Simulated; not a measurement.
**Run report: HfWS4, single-point calculation**

The run: single-point calculation of HfWS4 (P4/mmm, 6 atoms in the cell). Method and program: DFT PBE, scalar-relativistic, plane waves, PAW, no spin polarisation.

The structure was made by a generator, so it may or may not be a known phase. Figures and captions count atoms from 1; the log counts them from 0 in places.

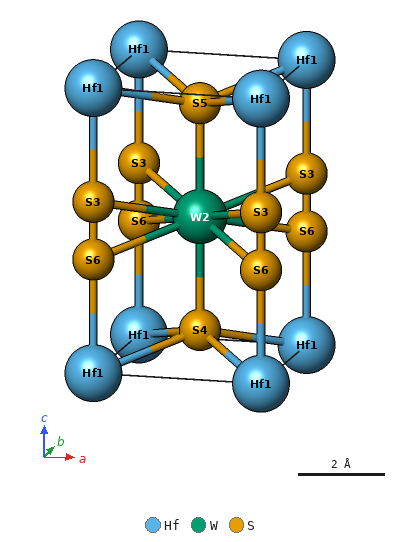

*The input geometry (ball-and-stick view of the cell of the calculation, seen slightly off an axis; atoms are numbered from 1 in the order of the input). An atom can appear more than once, as a periodic image.*

Input file
```yaml
crystal:
  lattice:
    - [4.05182411, 0.0, 0.0]
    - [0.0, 4.05182411, 0.0]
    - [0.0, 0.0, 6.83585045]
  atoms:
    - { symbol: Hf, position: [0.0, 0.0, 0.0] }
    - { symbol: W, position: [0.5, 0.5, 0.5] }
    - { symbol: S, position: [0.0, 0.0, 0.60133398] }
    - { symbol: S, position: [0.5, 0.5, 0.102475] }
    - { symbol: S, position: [0.5, 0.5, 0.897525] }
    - { symbol: S, position: [0.0, 0.0, 0.39866602] }
basis:
  ecutwfc: 420
kpoints:
  mp_grid: { grid: [4, 4, 4] }
hamiltonian:
  xc: pbe
scf:
  occupations: { method: gaussian, width: 0.1 }
  lower_state_search: "off"
output:
  forces: true
  stress: true
  eigenvalues: true
```

Machine: 1 thread of Intel Xeon @ 2.50GHz (Skylake/Cascade Lake), 189 GiB of memory available, shared host.

Run as:
```bash
dft run input.yaml --threads 1 --pin off --max-ram 2560MiB --backend cpu --events-out ev --progress --plain --runs-dir out
```

Output
```
Engine: dft, x86_64-unknown-linux-gnu
Pseudopotentials: kind: paw
Pseudopotential: Hf, paw, valence charge 26, recommended cutoff 420 eV (normal), Hf.paw
Pseudopotential: W, paw, valence charge 14, recommended cutoff 420 eV (normal), W.paw
Pseudopotential: S, paw, valence charge 6, recommended cutoff 420 eV (normal), S.paw
Functional definition: PBE
  parameter kappa = 0.804
  parameter beta = 0.06672455060314922
  exchange = pbe_x(kappa = kappa, mu = beta*pi^2/3)
  correlation = pbe_c(beta = beta)
Crystal: 6 atoms, lattice volume = 112.226 Å³
Basis set: ecut = 420 eV, 2207 PW (Γ), exchange–correlation on 60×60×96 points (8 copies of the dense FFT grid, shifted against one another)
Bands: 39, of which v1, the nominal top of the filled ones, is band 32 counted from 1 (31 counted from 0)
Symmetry: 16 space group operations
Space group: P4/mmm (ITA 123), of the structure as read, at distance tolerance 4.8e-5 Å
k-points: 18 of 64
Non-local potential: Hf, projectors of the file, l = 0: 3, l = 1: 2, l = 2: 2, l = 3: 3
Non-local potential: W, projectors of the file, l = 0: 3, l = 1: 2, l = 2: 2, l = 3: 1
Non-local potential: S, projectors of the file, l = 0: 2, l = 1: 2, l = 2: 2
PAW form: soft (Blöchl's): semilocal exchange-correlation on the pseudo side does not see the compensation charge
PAW one-centre angular grid: Hf, 590 points (default); XC on 64 Gauss nodes
PAW one-centre angular grid: W, 590 points (default); XC on 64 Gauss nodes
PAW one-centre angular grid: S, 110 points (default); XC on 64 Gauss nodes
Initial density: superposition of atomic densities (neutral atoms: chi_scale 0, normalization atom), corrected by the library's trained network
Initial wavefunctions: pseudopotential atomic-orbital guess
Functional: x = pbe(κ = 0.804, μ = 0.2195149727645171), c = pbe(β = 0.06672455060314922)
SCF iter   1: F=—  HF=-29683.682213 eV  |F-HF|=—  |Δ(HF+E_count)|=         —  Δρ=1.79e-2  dr2=7.79e-1  ethr=1.77e-3  ⟨swp⟩=5.7  Hψ=3221  notcnv=0
preconditioner: auto → Kerker (q_TF=auto, 2.485 Å⁻¹)  [metal: Δε(μ)=0.024 eV  Ē_g=10.266 eV  σ=0.100 eV  W_gap=0.13  n_scr=36 (ndim 8)  ℏωp=24.3 eV  f_vac=0.000  D(μ)=8.64/eV (n_scr^D=108)]
SCF iter   2: F=—  HF=-29683.627908 eV  |F-HF|=—  |Δ(HF+E_count)|=   5.43e-2  Δρ=9.05e-3  dr2=1.19e-1  ethr=1.22e-3  ⟨swp⟩=1.0  Hψ=846  notcnv=0
SCF iter   3: F=—  HF=-29683.606270 eV  |F-HF|=—  |Δ(HF+E_count)|=   2.16e-2  Δρ=2.35e-3  dr2=1.16e-2  ethr=1.86e-4  ⟨swp⟩=1.5  Hψ=765  notcnv=0
SCF iter   4: F=—  HF=-29683.605525 eV  |F-HF|=—  |Δ(HF+E_count)|=   7.44e-4  Δρ=9.72e-4  dr2=1.23e-3  ethr=1.81e-5  ⟨swp⟩=2.1  Hψ=1158  notcnv=0
SCF iter   5: F=—  HF=-29683.605247 eV  |F-HF|=—  |Δ(HF+E_count)|=   2.79e-4  Δρ=4.26e-4  dr2=2.51e-4  ethr=1.92e-6  ⟨swp⟩=2.0  Hψ=1159  notcnv=0
SCF iter   6: F=—  HF=-29683.605241 eV  |F-HF|=—  |Δ(HF+E_count)|=   5.48e-6  Δρ=1.19e-4  dr2=1.72e-5  ethr=3.92e-7  ⟨swp⟩=2.0  Hψ=1076  notcnv=0
SCF iter   7: F=—  HF=-29683.605559 eV  |F-HF|=—  |Δ(HF+E_count)|=   3.18e-4  Δρ=4.37e-5  dr2=2.58e-6  ethr=2.69e-8  ⟨swp⟩=2.9  Hψ=1316  notcnv=0  defer=12
SCF iter   8: F=—  HF=-29683.605559 eV  |F-HF|=—  |Δ(HF+E_count)|=   4.31e-7  Δρ=1.04e-5  dr2=1.42e-7  ethr=4.03e-9  ⟨swp⟩=3.0  Hψ=1349  notcnv=0  defer=12
SCF iter   9: F=-29683.605559 eV  HF=-29683.605559 eV  |F-HF|=5.61e-9  |Δ(HF+E_count)|=   4.09e-8  Δρ=2.82e-6  dr2=1.00e-8  ethr=1.56e-10  ⟨swp⟩=7.3  Hψ=2631  notcnv=0
SCF 1 converged in 9 iterations: F = -29683.605559 eV  dr2 = 1.00e-8
  greatest PAW one-centre occupation: 0.999 electrons in one spin orbital (limit 2), on the W atom at site 1 (counted from 0), in its partial waves of l = 0
SCF converged after 9 iterations
Free energy (F): -29683.605559 eV
Harris-Foulkes:  -29683.605559 eV  (|F-HF|=5.61e-9)
Internal energy: -29683.559538 eV  (E = F + TS)
E sigma→0 (E₀):  -29683.582548 eV
Entropy (-TS):   -0.046022 eV (-7.670 meV/atom)
Fermi energy:    12.850422 eV
--- Per-component energies (eV) ---
  E_band       = -318.960292
  E_kinetic    = 1353.871056
  E_local      = -8356.616959  (includes V_loc(G=0)·N_el)
  E_nonlocal   = -1117.354066
  E_hartree    = 3695.135934
  E_xc         = -964.700308
  E_vxc        = -866.469178  (∫ρ·V_xc dr)
  E_paw        = -17894.872331  (= ΣΔE_a)
  E_vpaw       = 1277.337542  (= ΣTr[D̂ρ^β])
  E_aug_tail   = -0.000056  (compensation charges beyond the density's cutoff)
  E_ewald      = -6399.022808
  E_smearing   = -0.046022  (= −TS)
  E_closure    = 0.000000  (closes the sum)
  Σ components = -29683.605559   (vs F -29683.605559, Δ=0.00e0)
--- Forces (eV/Å), atoms counted from 1 ---
  atom   1  Hf     0.00000000     0.00000000     0.00000000
  atom   2  W      0.00000000    -0.00000000    -0.00000000
  atom   3  S     -0.00000000     0.00000000    63.27781545
  atom   4  S     -0.00000000     0.00000000    61.61602414
  atom   5  S      0.00000000     0.00000000   -61.61602414
  atom   6  S      0.00000000     0.00000000   -63.27781545
  max |Σ_I F_I| component: 1.42e-14 eV/Å
--- Stress (GPa, compression-positive) ---
      -14.665290       0.000000      -0.000000
        0.000000     -14.665290       0.000000
       -0.000000       0.000000     243.373251
  P = ⅓ Tr σ = 71.3476 GPa (713.476 kbar)
--- Band table (eV; the first three rows and the last of 18) ---
  k-point 0: bands = ["-61.5796", "-50.6555", "-25.9134", "-25.7391", "-25.7391", "-19.3301", "-19.2362", "-19.2362", "-9.1523", "-8.9994", "-0.6593", "-0.6531", "-0.6531", "-0.6307", "-0.6307", "-0.6286", "-0.6213", "1.0744", "2.8471", "3.8192", "4.1843", "4.1843", "4.6049", "4.6049", "6.4257", "9.7965", "9.7965", "10.4081", "10.5037", "11.0655", "11.2627", "11.7879", "12.7205", "13.1838", "13.1838", "14.1562", "14.1562", "14.9141", "16.5484"]
  k-point 1: bands = ["-61.5796", "-50.6555", "-25.9134", "-25.7391", "-25.7391", "-19.3303", "-19.2362", "-19.2362", "-9.1274", "-9.0170", "-0.6566", "-0.6531", "-0.6531", "-0.6306", "-0.6306", "-0.6286", "-0.6213", "1.1264", "2.0979", "4.2329", "4.2329", "4.5270", "4.5270", "4.8041", "6.4249", "10.1610", "10.1610", "10.5021", "10.6439", "11.1272", "11.1880", "11.8093", "12.4387", "12.4387", "12.6891", "13.8046", "14.3178", "14.3178", "14.7411"]
  k-point 2: bands = ["-61.5796", "-50.6555", "-25.9134", "-25.7391", "-25.7391", "-19.3305", "-19.2362", "-19.2362", "-9.0837", "-9.0534", "-0.6539", "-0.6531", "-0.6531", "-0.6305", "-0.6305", "-0.6287", "-0.6213", "1.3701", "1.4612", "4.3652", "4.3652", "4.3663", "4.3663", "5.9141", "5.9937", "10.6701", "10.9192", "11.0034", "11.0251", "11.0251", "11.2755", "11.2755", "11.3283", "11.8322", "12.6562", "12.7446", "13.8053", "14.6107", "14.6107"]
  k-point 17: bands = ["-61.5793", "-50.6545", "-25.9115", "-25.7502", "-25.7502", "-19.3247", "-19.2661", "-19.2661", "-8.9775", "-8.9455", "-0.6469", "-0.6439", "-0.6439", "-0.6402", "-0.6352", "-0.6352", "-0.6177", "1.8049", "1.9091", "3.6749", "3.6749", "3.6780", "3.6780", "5.9725", "6.0698", "9.8206", "9.8206", "9.9231", "9.9231", "12.0099", "12.5084", "12.5748", "12.8673", "13.4846", "13.5761", "14.0244", "15.0513", "15.0513", "15.0689"]
```

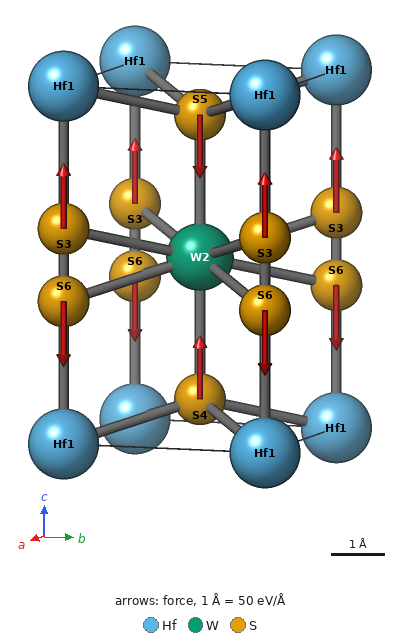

*Forces on the atoms as red arrows (ball-and-stick view of the cell of the calculation, seen slightly off an axis; atoms are numbered from 1 in the order of the input).*

The largest act on S3, S6 (63.28 eV/Å); S4, S5 (61.62 eV/Å). The geometry is not a stationary point of this energy.

Key numbers

- outcome: converged
- space group (tolerance 0.01 Å): P4/mmm (123)
- electrons treated: 64
- free energy: −29683.6056 eV
- Fermi energy: 12.850 eV
- gap on the k-point mesh: none (metallic)
- pressure: 71.35 GPa
- largest force (length of the vector): 63.278 eV/Å
- wall time: 26 s (CPU time 11 s; the host was busy)
- peak memory: 0.42 GiB

Spin–orbit coupling is left out, which matters for Hf and W.
